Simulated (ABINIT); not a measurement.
MgH2 (P4_2/mnm), treated twice.

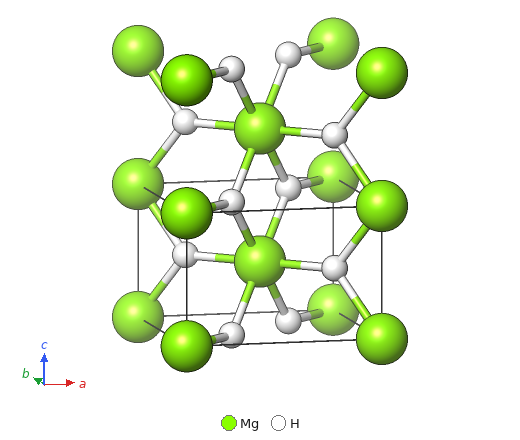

The structure (magnesium green, hydrogen white). 1×1×2 cells are drawn. Some periodic images of atoms are drawn too.

The structure is tetragonal, space group P4_2/mnm (No. 136). Conventional cell: a = 4.517 Å, b = 4.517 Å, c = 3.020 Å, α = 90.00°, β = 90.00°, γ = 90.00°. Mg has 6 H at 1.95 Å nearest. Nearest to H lie 3 Mg at 1.95 Å. Farther neighbours are not listed.

```cif
data_structure
_symmetry_space_group_name_H-M 'P 1'
_symmetry_Int_Tables_number 1
_cell_length_a 4.5168
_cell_length_b 4.5168
_cell_length_c 3.0205
_cell_angle_alpha 90.000
_cell_angle_beta 90.000
_cell_angle_gamma 90.000
_cell_volume 61.62
loop_
_atom_site_label
_atom_site_type_symbol
_atom_site_fract_x
_atom_site_fract_y
_atom_site_fract_z
_atom_site_occupancy
Mg1 Mg 0.00000 0.00000 0.00000 1
Mg2 Mg 0.50000 0.50000 0.50000 1
H3 H 0.30600 0.30600 0.00000 1
H4 H 0.19400 0.80600 0.50000 1
H5 H 0.69400 0.69400 0.00000 1
H6 H 0.80600 0.19400 0.50000 1
```

The cell and positions come from the Crystallography Open Database and are kept as given unless a step says otherwise.

The first (ABINIT, G0W0 on PBE, norm-conserving files, 4×4×4 mesh, 127 bands, screening to 130.6 eV, Godby-Needs plasmon pole) moved the gap on the mesh from 3.90 eV to 5.88 eV.

Q: What gap does the second give (ABINIT, evGW on PBE, norm-conserving files, 4×4×4 mesh, 127 bands, screening to 130.6 eV, Godby-Needs plasmon pole, carried to self-consistency)?

6.79 eV, that is +0.90 eV from the first. Updating W too weakens the screening and widens the gap further.

A denser mesh or path gives a starting gap of 3.76 eV: the GW mesh misses a band edge, so its gaps are not the fundamental one.

The 4×4×4 mesh is coarse for this cell, which bears on the long-range parts of exchange and screening.

Wall times in the study that this comes from, which may hold more runs than are used here (ABINIT, PBE, MgH2, 6 atoms, cutoff 38 Ha), all on 8 MPI ranks of Arm Neoverse V1, shared host:

| run | k-mesh | bands | screening cutoff | frequencies | runs | wall time |
| --- | --- | --- | --- | --- | --- | --- |
| SCF | 4×4×6 | – | – | – | 1 | 7.6 s |
| states at fixed density | 4×4×4 | 135 | – | – | 1 | 3.1 min |
| screening | 4×4×4 | 127 | 4.8 Ha | plasmon pole | 1 | 67 s |
| G0W0 self-energy | 4×4×4 | 127 | 4.8 Ha | plasmon pole | 1 | 17 s |
| screening, one cycle | 4×4×4 | 127 | 4.8 Ha | plasmon pole | 6 | 8.4 to 63 s each |
| evGW self-energy, one cycle | 4×4×4 | 127 | 4.8 Ha | plasmon pole | 3 | 3.3 min each |

Each time is that of one step. Some steps read the files of earlier runs, which need not all be listed here.

[Paths, hosts, dates, memory and timing lines, banners, echoed tables and standing remarks are left out of the program output.]

[Logs are printed without paths, hosts, clocks, repeated set-up lines and the standing remarks that a program may print on its own settings, such as how far it seeks lower states.]

[Runs of the session that timed out or met a known fault of the program may be left out.]

[Hosts, paths, dates, database ids (printed as entryN), source tags and the programs' standing remarks are cut or masked in the printed files.]

[G0W0 gaps are taken among the corrected bands and points alone; a level outside them can change the order at an edge.]

[Where the unnamed code stands beside ABINIT at settings called matched, ABINIT's density can come from a denser mesh and the files from another edition; pairs whose starting gaps differed by over 0.03 eV were left out, so agreement reads better than it is.]
